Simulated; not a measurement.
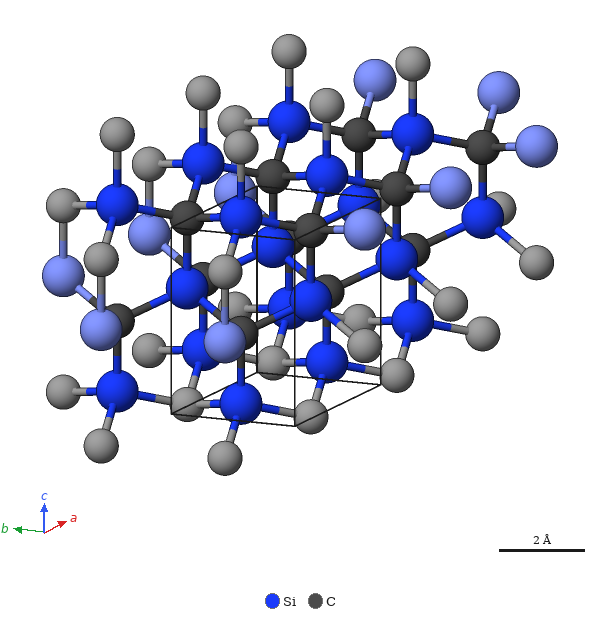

Fig. 1: The structure as given in the input (ball-and-stick view of the cell of the calculation, repeated 3 × 2 × 1, seen at an oblique angle; neighbours outside the cell are drawn fainter). Near neighbours in the crystal (not all of them lie inside the picture): Si has 4 C at 1.84 to 1.86 Å; C has 4 Si at 1.84 to 1.86 Å.

## Run report: SiC, geometry relaxation

- system: SiC (4 atoms in the cell)
- method: DFT, PBE, plane-wave PAW, default files, scalar-relativistic, frozen cores, no spin polarisation

Its volume is 0.94 times that of the source entry. It belongs to a series of runs on one base structure; here: volume scaled by 0.94, ions relaxed.

Input
```yaml
crystal:
  lattice:
    - [3.0132068704, 0.0, 0.0]
    - [-1.5066034352, 2.6095136966, 0.0]
    - [0.0, 0.0, 4.9449506768]
  atoms:
    - { symbol: Si, position: [0.3333333333, 0.6666666667, 0.0044955126] }
    - { symbol: Si, position: [0.6666666667, 0.3333333333, 0.5044955126] }
    - { symbol: C, position: [0.3333333333, 0.6666666667, 0.3805044874] }
    - { symbol: C, position: [0.6666666667, 0.3333333333, 0.8805044874] }
kpoints:
  mp_grid: { grid: [16, 16, 9] }
scf:
  occupations: { method: fermi_dirac, width: 0.02 }
hamiltonian:
  xc: pbe
  pseudopotentials: { kind: paw, frozen_core: stored }
output:
  forces: true
  stress: true
  populations: true
  efg: {}
  write_density: true
  write_potential: true
  elf: true
  volumetric_format: npy
relax:
  f_tol: 0.02
  max_steps: 60
```

Run on 1 thread of Intel Xeon @ 2.50GHz (Skylake/Cascade Lake), 189 GiB of memory available, shared host.

Launch command:
```bash
dft run input.yaml --threads 1 --pin off --max-ram 3072MiB --backend cpu --events-out ev --progress --plain --runs-dir out
```

The program's output
```
Warning: output.stress: scf.convergence.dr2_threshold = 1e-7 eV (the SCF's general default) is looser than the 4e-10 eV advised for a printed stress (1e-10 eV for each atom of the cell: 4). What an SCF threshold leaves in a stress goes as its square root, and in the free energy as the threshold itself, and one threshold admits the most on a small cell: of the crystals measured, under no hybrid functional and no lock of the moments, on runs that ended without the residual-converged pass, on stresses that held no estimate of that error, the worst erred by over 100 MPa in a component at 1e-7 eV an atom and by under 5 at 1e-10. Every solve of this run answers to scf.convergence.dr2_threshold, and the tensor of one is reported: a single SCF on the reported geometry and on this run's grids (its basis.xc_grid and basis.ecutrho_ratio typed), with scf.convergence.dr2_threshold at 4e-10 eV or tighter, prints it and tightens no other solve. Else set scf.convergence.dr2_threshold to 4e-10 eV or tighter. The threshold is an SCF's pass mark: one that does not reach it within its budget of iterations ends unconverged, or closes short of it on a stop that the run arms, and scf.convergence.dr2_threshold's page says what that costs each kind of run
Engine: dft, x86_64-unknown-linux-gnu
Pseudopotentials: kind: paw
Pseudopotential: Si, paw, valence charge 4, recommended cutoff 420 eV (normal), Si.paw
Pseudopotential: C, paw, valence charge 4, recommended cutoff 420 eV (normal), C.paw
Functional definition: PBE
  parameter kappa = 0.804
  parameter beta = 0.06672455060314922
  exchange = pbe_x(kappa = kappa, mu = beta*pi^2/3)
  correlation = pbe_c(beta = beta)
Crystal: 4 atoms, lattice volume = 38.882 Å³
Basis set: ecut = 420 eV, 749 PW (Γ), exchange–correlation on 48×48×72 points (8 copies of the dense FFT grid, shifted against one another)
Bands: 12, of which v1, the nominal top of the filled ones, is band 8 counted from 1 (7 counted from 0)
Symmetry: 12 space group operations
Space group: P63mc (ITA 186), of the structure as read, at distance tolerance 3.4e-5 Å
k-points: 150 of 2304 (time reversal used)
Non-local potential: Si, projectors of the file, l = 0: 2, l = 1: 2, l = 2: 2
Non-local potential: C, projectors of the file, l = 0: 2, l = 1: 2, l = 2: 1
PAW form: soft (Blöchl's): semilocal exchange-correlation on the pseudo side does not see the compensation charge
PAW one-centre angular grid: Si, 110 points (default); XC on 64 Gauss nodes
PAW one-centre angular grid: C, 110 points (default); XC on 64 Gauss nodes
Initial density: superposition of atomic densities (neutral atoms: chi_scale 0, normalization atom), corrected by the library's trained network
Initial wavefunctions: pseudopotential atomic-orbital guess
Functional: x = pbe(κ = 0.804, μ = 0.2195149727645171), c = pbe(β = 0.06672455060314922)
SCF iter   1: F=—  HF=-1774.132761 eV  |F-HF|=—  |Δ(HF+E_count)|=         —  Δρ=2.29e-3  dr2=1.87e-3  ethr=1.77e-3  ⟨swp⟩=5.7  Hψ=12278  notcnv=0
preconditioner: auto → none  [insulator: Δε(μ)=2.220 eV  Ē_g=12.357 eV  σ=0.020 eV  W_gap=1.00  n_scr=2 (ndim 8)  ℏωp=23.8 eV  f_vac=0.000  D(μ)=0.00/eV (n_scr^D=0)  ε∞_Penn≈4.7]
SCF iter   2: F=—  HF=-1774.132807 eV  |F-HF|=—  |Δ(HF+E_count)|=   4.60e-5  Δρ=8.49e-4  dr2=1.27e-4  ethr=1.17e-5  ⟨swp⟩=2.4  Hψ=4665  notcnv=0
SCF iter   3: F=—  HF=-1774.132861 eV  |F-HF|=—  |Δ(HF+E_count)|=   5.40e-5  Δρ=3.88e-4  dr2=2.18e-5  ethr=7.96e-7  ⟨swp⟩=2.3  Hψ=2887  notcnv=0
SCF iter   4: F=—  HF=-1774.132893 eV  |F-HF|=—  |Δ(HF+E_count)|=   3.16e-5  Δρ=1.52e-4  dr2=3.70e-6  ethr=1.36e-7  ⟨swp⟩=2.1  Hψ=2865  notcnv=0
iter 5 did not close the SCF: its close was put off for the readings that it lacked (scf_convergence_deferred on its scf_iter line)
SCF iter   5: F=-1774.132898 eV  HF=-1774.132897 eV  |F-HF|=1.49e-7  |Δ(HF+E_count)|=   4.70e-6  Δρ=3.06e-5  dr2=1.57e-7  ethr=2.31e-8  ⟨swp⟩=2.7  Hψ=3004  notcnv=0
SCF iter   6: F=-1774.132898 eV  HF=-1774.132898 eV  |F-HF|=1.08e-9  |Δ(HF+E_count)|=   1.70e-7  Δρ=3.36e-6  dr2=2.10e-9  ethr=9.83e-10  ⟨swp⟩=6.3  Hψ=11112  notcnv=0
SCF 1 converged in 6 iterations: F = -1774.132898 eV  dr2 = 2.10e-9
  greatest PAW one-centre occupation: 0.654 electrons in one spin orbital (limit 2), on the C atom at site 3 (counted from 0), in its partial waves of l = 0
relax step   1: F+E_penalty+E_count = -1774.13289765 eV  Δ(F+E_penalty+E_count) = +0.000e0 eV  max|allowed force component| = 3.133e-2 eV/Å  Δτ_max = 0.0000 Å  (6 SCF iters, dr2 threshold 1.00e-5 eV, accepted)
Initial density: handed on by an earlier stage of this run
Initial wavefunctions: those handed on with the density
iter 1 solved again at ethr=1.17e-8 eV; its pass at ethr=3.10e-3 eV (dr2=1.87e-6 eV) is discarded
SCF iter   1: F=—  HF=-1774.132991 eV  |F-HF|=—  |Δ(HF+E_count)|=         —  Δρ=7.56e-5  dr2=1.96e-6  ethr=1.17e-8  ⟨swp⟩=1.3  Hψ=7476  notcnv=0
preconditioner: auto → none  [insulator: Δε(μ)=2.234 eV  Ē_g=12.365 eV  σ=0.020 eV  W_gap=1.00  n_scr=2 (ndim 8)  ℏωp=23.8 eV  f_vac=0.000  D(μ)=0.00/eV (n_scr^D=0)  ε∞_Penn≈4.7]
SCF iter   2: F=—  HF=-1774.132925 eV  |F-HF|=—  |Δ(HF+E_count)|=   6.60e-5  Δρ=2.29e-5  dr2=1.39e-7  ethr=1.17e-8  ⟨swp⟩=2.5  Hψ=2852  notcnv=0
SCF iter   3: F=-1774.132925 eV  HF=-1774.132925 eV  |F-HF|=5.09e-10  |Δ(HF+E_count)|=   3.87e-8  Δρ=4.72e-6  dr2=3.49e-9  ethr=6.25e-10  ⟨swp⟩=8.1  Hψ=10113  notcnv=0
SCF 2 converged in 3 iterations: F = -1774.132925 eV  dr2 = 3.49e-9
relax step   2: F+E_penalty+E_count = -1774.13292506 eV  Δ(F+E_penalty+E_count) = -2.741e-5 eV  max|allowed force component| = 2.039e-2 eV/Å  Δτ_max = 0.0003 Å  (3 SCF iters, accepted)
SCF iter   1: F=—  HF=-1774.133014 eV  |F-HF|=—  |Δ(HF+E_count)|=         —  Δρ=1.43e-4  dr2=6.83e-6  ethr=4.25e-7  ⟨swp⟩=2.3  Hψ=5662  notcnv=0
preconditioner: auto → none  [insulator: Δε(μ)=2.227 eV  Ē_g=12.365 eV  σ=0.020 eV  W_gap=1.00  n_scr=2 (ndim 8)  ℏωp=23.8 eV  f_vac=0.000  D(μ)=0.00/eV (n_scr^D=0)  ε∞_Penn≈4.7]
SCF iter   2: F=—  HF=-1774.132945 eV  |F-HF|=—  |Δ(HF+E_count)|=   6.82e-5  Δρ=4.40e-5  dr2=4.89e-7  ethr=4.27e-8  ⟨swp⟩=2.0  Hψ=3914  notcnv=0
SCF iter   3: F=-1774.132945 eV  HF=-1774.132945 eV  |F-HF|=2.35e-9  |Δ(HF+E_count)|=   1.27e-7  Δρ=9.32e-6  dr2=1.35e-8  ethr=6.25e-10  ⟨swp⟩=8.6  Hψ=10597  notcnv=0
SCF 3 converged in 3 iterations: F = -1774.132945 eV  dr2 = 1.35e-8
relax step   3: F+E_penalty+E_count = -1774.13294522 eV  Δ(F+E_penalty+E_count) = -2.016e-5 eV  max|allowed force component| = 2.573e-5 eV/Å  Δτ_max = 0.0005 Å  (3 SCF iters, accepted)
```

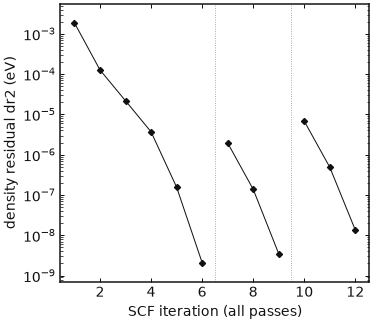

Fig. 2: Convergence of the self-consistent field: density residual dr2 against the SCF iteration. The dotted lines part the SCF passes of the relaxation: geometry steps, rejected trials and re-solves on a re-selected basis. The passes take 6, 3 and 3 iterations.

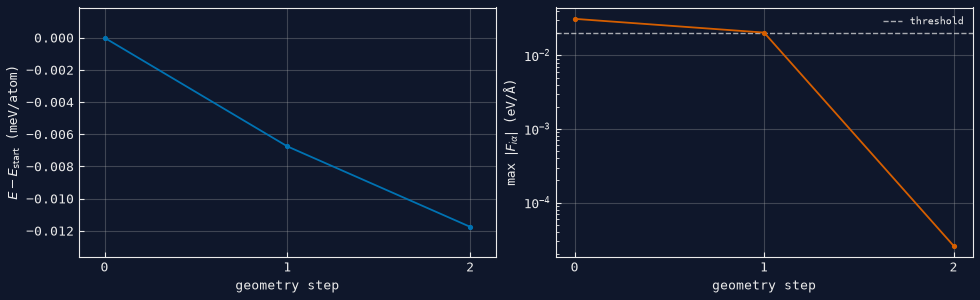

Fig. 3: Progress of the relaxation, step by step (the first geometry is step 0 here and step 1 in the log). The atoms keep their places (all moves are under 0.005 Å). The cell doesn't change. The space group stays P6_3mc (No. 186). Over 2 geometry steps the energy falls by next to nothing (0.0 meV per atom). The largest force component goes from 0.031 to under 0.0001 eV/Å. (Atoms are counted from 1 in the order of the input.)

```
NSCF: frozen V_eff on 150 k-points
the band table was solved once a step of the walk had ended and its energy, with any forces and stress, was formed, with the checks that follow a solve (12214 applications of the Hamiltonian). They found nothing against the state; the energy, forces and stress were not computed again (output.eigenvalues in the input reference)
SCF converged after 3 iterations
Free energy (F): -1774.132945 eV
Harris-Foulkes:  -1774.132945 eV  (|F-HF|=2.35e-9)
Internal energy: -1774.132945 eV  (E = F + TS)
E sigma→0 (E₀):  -1774.132945 eV
Fermi energy:    11.548297 eV
--- Per-component energies (eV) ---
  E_band       = 67.692153
  E_kinetic    = 278.565686
  E_local      = -203.085808  (includes V_loc(G=0)·N_el)
  E_nonlocal   = 105.372407
  E_hartree    = 63.852498
  E_xc         = -213.380523
  E_vxc        = -221.824455  (∫ρ·V_xc dr)
  E_paw        = -1224.766765  (= ΣΔE_a)
  E_vpaw       = -19.040436  (= ΣTr[D̂ρ^β])
  E_aug_tail   = 0.000029  (compensation charges beyond the density's cutoff)
  E_ewald      = -580.690470
  E_smearing   = -0.000000  (= −TS)
  E_closure    = 0.000000  (closes the sum)
  Σ components = -1774.132945   (vs F -1774.132945, Δ=0.00e0)
--- Forces (eV/Å), atoms counted from 1 ---
  atom   1  Si     0.00000000    -0.00000000    -0.00001790
  atom   2  Si    -0.00000000     0.00000000    -0.00001790
  atom   3  C     -0.00000000    -0.00000000     0.00003357
  atom   4  C      0.00000000     0.00000000     0.00003357
  max |Σ_I F_I| component: 3.13e-5 eV/Å
--- Stress (GPa, compression-positive) ---
       19.336710       0.000000       0.000000
       -0.000000      19.336710      -0.000000
        0.000000       0.000000      18.969086
  P = ⅓ Tr σ = 19.2142 GPa (192.142 kbar)
--- PAW observables at the nuclei: V_zz in 10²¹ V/m², potentials from the cell's mean, atoms counted from 1 ---
  atom   1  Si V_zz =    +0.279260   η = 0.0000   by run symmetry: allowed
            electrostatic potential = -1363.387468 V   contact ρ = none
  atom   2  Si V_zz =    +0.279260   η = 0.0000   by run symmetry: allowed
            electrostatic potential = -1363.387468 V   contact ρ = none
  atom   3  C  V_zz =    +0.219771   η = 0.0000   by run symmetry: allowed
            electrostatic potential = -419.947770 V   contact ρ = none
  atom   4  C  V_zz =    +0.219771   η = 0.0000   by run symmetry: allowed
            electrostatic potential = -419.947770 V   contact ρ = none
--- Band table (eV; the first three rows and the last of 150) ---
  k-point 0: bands = ["-5.6353", "-1.8306", "1.3742", "9.0940", "9.0940", "10.3214", "10.4395", "10.4395", "15.7656", "17.2774", "17.4833", "17.4833"]
  k-point 1: bands = ["-5.5719", "-2.1308", "1.7762", "9.1290", "9.1290", "9.9749", "10.3922", "10.3922", "15.8223", "17.4946", "17.4946", "17.5214"]
  k-point 2: bands = ["-5.3824", "-2.7679", "2.7156", "9.0786", "9.2313", "9.2313", "10.2592", "10.2592", "15.9907", "17.5517", "17.5517", "18.0276"]
  k-point 149: bands = ["-0.6729", "-0.5400", "2.4765", "2.5999", "4.3566", "4.8320", "8.5020", "8.6597", "15.6826", "15.7862", "16.3111", "17.2138"]
--- Relaxed structure (3 steps of the walk, 3 accepted, 0 SCFs on fresh bases) ---
  F+E_penalty+E_count = -1774.13294522 eV   max|allowed force component| = 2.573e-5 eV/Å
  atoms:
    - { symbol: Si, position: [0.3333333333333333, 0.6666666666666666, 0.004648944670949516] }
    - { symbol: Si, position: [0.6666666666666666, 0.3333333333333333, 0.5046489446709495] }
    - { symbol: C, position: [0.3333333333333333, 0.6666666666666666, 0.3803510553290505] }
    - { symbol: C, position: [0.6666666666666666, 0.3333333333333333, 0.8803510553290504] }
--- Löwdin populations: 4 sites ---
  site symbol       q [e]
     0     Si      2.8816
     1     Si      2.8816
     2      C      5.0365
     3      C      5.0365
  spilling = 0.010226 (of n_electrons = 16.000000)
```

File populations.tsv
```
# site	symbol	l	j	q
# orbitals = lowdin
# n_electrons = 16.000000
# spilling = 0.010226
0	Si	0_3S	-	0.871955
0	Si	1_3P	-	2.009684
1	Si	0_3S	-	0.871955
1	Si	1_3P	-	2.009684
2	C	0_2S	-	1.143537
2	C	1_2P	-	3.893012
3	C	0_2S	-	1.143537
3	C	1_2P	-	3.893012
```

File rho_z.tsv
```
# z_ang	rho[e/angstrom^3]
# format = dft-planar-average/11
# lattice	3.013206870	0.000000000	0.000000000
# lattice	-1.506603435	2.609513697	0.000000000
# lattice	0.000000000	0.000000000	4.944950677
# sites	4
# site	14	0.000000000	1.739675798	0.022988802
# site	14	1.506603435	0.869837899	2.495464140
# site	6	0.000000000	1.739675798	1.880817208
# site	6	1.506603435	0.869837899	4.353292547
0.000000	4.563840e-1
0.137360	3.684539e-1
0.274719	2.998186e-1
0.412079	2.557814e-1
0.549439	2.334647e-1
0.686799	2.263503e-1
0.824158	2.298608e-1
0.961518	2.444201e-1
1.098878	2.740061e-1
1.236238	3.220733e-1
1.373597	3.879120e-1
1.510957	4.650023e-1
1.648317	5.426646e-1
1.785677	6.100344e-1
1.923036	6.550255e-1
2.060396	6.625847e-1
2.197756	6.243607e-1
2.335116	5.487966e-1
2.472475	4.563840e-1
2.609835	3.684539e-1
2.747195	2.998186e-1
2.884555	2.557814e-1
3.021914	2.334647e-1
3.159274	2.263503e-1
3.296634	2.298608e-1
3.433994	2.444201e-1
3.571353	2.740061e-1
3.708713	3.220733e-1
3.846073	3.879120e-1
3.983432	4.650023e-1
4.120792	5.426646e-1
4.258152	6.100344e-1
4.395512	6.550255e-1
4.532871	6.625847e-1
4.670231	6.243607e-1
4.807591	5.487966e-1
```

File v_z.tsv
```
# z_ang	v_es[eV]	v_tot[eV]
# format = dft-planar-average/11
# xc	pbe
# density_cutoff_ev	1680
# datasets	Si=:simpson_from_first_knot:soft	C=:simpson_from_first_knot:soft
# lattice	3.013206870	0.000000000	0.000000000
# lattice	-1.506603435	2.609513697	0.000000000
# lattice	0.000000000	0.000000000	4.944950677
# sites	4
# site	14	0.000000000	1.739675798	0.022988802
# site	14	1.506603435	0.869837899	2.495464140
# site	6	0.000000000	1.739675798	1.880817208
# site	6	1.506603435	0.869837899	4.353292547
0.000000	-4.551074e0	-1.800721e1
0.137360	-3.234201e0	-1.595504e1
0.274719	-1.455217e0	-1.324940e1
0.412079	9.666594e-1	-9.803971e0
0.549439	3.837999e0	-6.072286e0
0.686799	6.746876e0	-2.737115e0
0.824158	9.056925e0	-3.190458e-1
0.961518	1.038707e1	9.248743e-1
1.098878	1.083823e1	1.160513e0
1.236238	1.029296e1	1.480936e-1
1.373597	8.429406e0	-2.404129e0
1.510957	5.517033e0	-6.052690e0
1.648317	2.190653e0	-1.007764e1
1.785677	-1.174776e0	-1.400502e1
1.923036	-3.997489e0	-1.733437e1
2.060396	-5.656824e0	-1.944694e1
2.197756	-6.111224e0	-2.012561e1
2.335116	-5.616255e0	-1.951102e1
2.472475	-4.551074e0	-1.800721e1
2.609835	-3.234201e0	-1.595504e1
2.747195	-1.455217e0	-1.324940e1
2.884555	9.666594e-1	-9.803971e0
3.021914	3.837999e0	-6.072286e0
3.159274	6.746876e0	-2.737115e0
3.296634	9.056925e0	-3.190458e-1
3.433994	1.038707e1	9.248743e-1
3.571353	1.083823e1	1.160513e0
3.708713	1.029296e1	1.480936e-1
3.846073	8.429406e0	-2.404129e0
3.983432	5.517033e0	-6.052690e0
4.120792	2.190653e0	-1.007764e1
4.258152	-1.174776e0	-1.400502e1
4.395512	-3.997489e0	-1.733437e1
4.532871	-5.656824e0	-1.944694e1
4.670231	-6.111224e0	-2.012561e1
4.807591	-5.616255e0	-1.951102e1
```

Trajectory as extended XYZ (Å, eV, eV/Å), 3 frames, from step=1 to step=3
```
4
Lattice="3.0132 0.0000 0.0000 -1.5066 2.6095 0.0000 0.0000 0.0000 4.9450" Properties=species:S:1:pos:R:3:forces:R:3 step=1 energy=-1774.13290
Si    0.0000    1.7397    0.0222    0.0000   0.0000   0.0313
Si    1.5066    0.8698    2.4947    0.0000   0.0000   0.0313
C     0.0000    1.7397    1.8816    0.0000   0.0000  -0.0313
C     1.5066    0.8698    4.3541    0.0000   0.0000  -0.0313
4
Lattice="3.0132 0.0000 0.0000 -1.5066 2.6095 0.0000 0.0000 0.0000 4.9450" Properties=species:S:1:pos:R:3:forces:R:3 step=2 energy=-1774.13292
Si    0.0000    1.7397    0.0225    0.0000   0.0000   0.0204
Si    1.5066    0.8698    2.4950    0.0000   0.0000   0.0204
C     0.0000    1.7397    1.8813    0.0000   0.0000  -0.0204
C     1.5066    0.8698    4.3538    0.0000   0.0000  -0.0204
4
Lattice="3.0132 0.0000 0.0000 -1.5066 2.6095 0.0000 0.0000 0.0000 4.9450" Properties=species:S:1:pos:R:3:forces:R:3 step=3 energy=-1774.13295
Si    0.0000    1.7397    0.0230    0.0000   0.0000   0.0000
Si    1.5066    0.8698    2.4955    0.0000   0.0000   0.0000
C     0.0000    1.7397    1.8808    0.0000   0.0000   0.0000
C     1.5066    0.8698    4.3533    0.0000   0.0000   0.0000
```

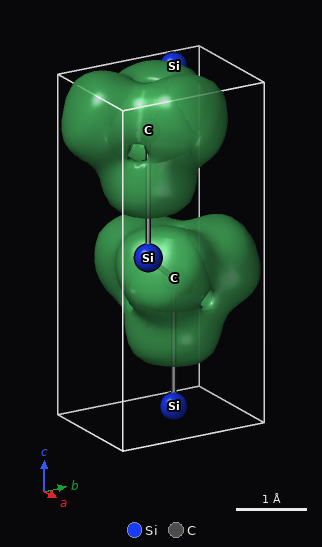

Fig. 4: Isosurface of the ELF at 0.7 (green), seen slightly off an axis. Only the valence region is drawn (cores and ρ < 0.01 e/Å³ removed). Sticks mark near contacts. The outline is the cell set on symmetry axes. Values along the shortest contacts: Si–C (1.85 Å): the ELF peaks at about 0.95 between the atoms, as expected for localised, shared-pair bonding. The fields are those of the smooth PAW valence density.

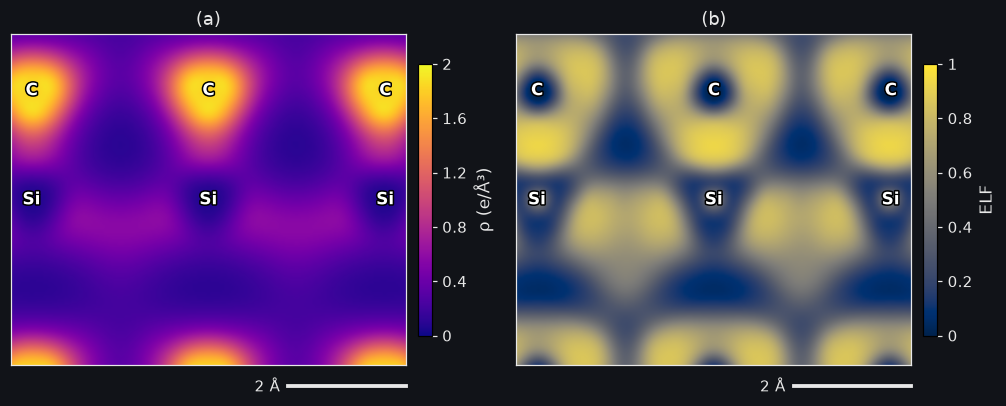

Fig. 5: (a) valence electron density; (b) electron localisation function on the (010) plane of the conventional cell. Si–C (1.86 Å): the density is about 0.92 e/Å³ at the midpoint; the ELF peaks at about 0.95 between the atoms, which marks localised, shared-pair bonding. Away from the nuclei the density in this plane falls to 0.1 e/Å³ at its lowest.

Summary

| quantity | value |
| --- | --- |
| outcome | converged |
| space group (tolerance 0.01 Å) | P6₃mc (186) |
| electrons treated | 16 |
| free energy | −1774.1329 eV |
| Fermi energy | 11.548 eV |
| gap on the k-point mesh | 2.23 eV |
| pressure | 19.21 GPa |
| final volume | 38.88 Å³ |
| field gradient V_zz (10²¹ V/m²) | Si 0.28, Si 0.28, C 0.22, C 0.22 |
| largest force (length of the vector) at the end, held atoms and coordinates included | under 0.001 eV/Å |
| final cell | a = 3.013 Å, b = 3.013 Å, c = 4.945 Å, α = 90.00°, β = 90.00°, γ = 120.00° |
| wall time | 42 s |
| peak memory | 0.42 GiB |

Notes

Warnings of the run: the SCF threshold is looser than advised for the printed stress. The cell is under a pressure of 19.2 GPa at this level, so it is not at its equilibrium volume.
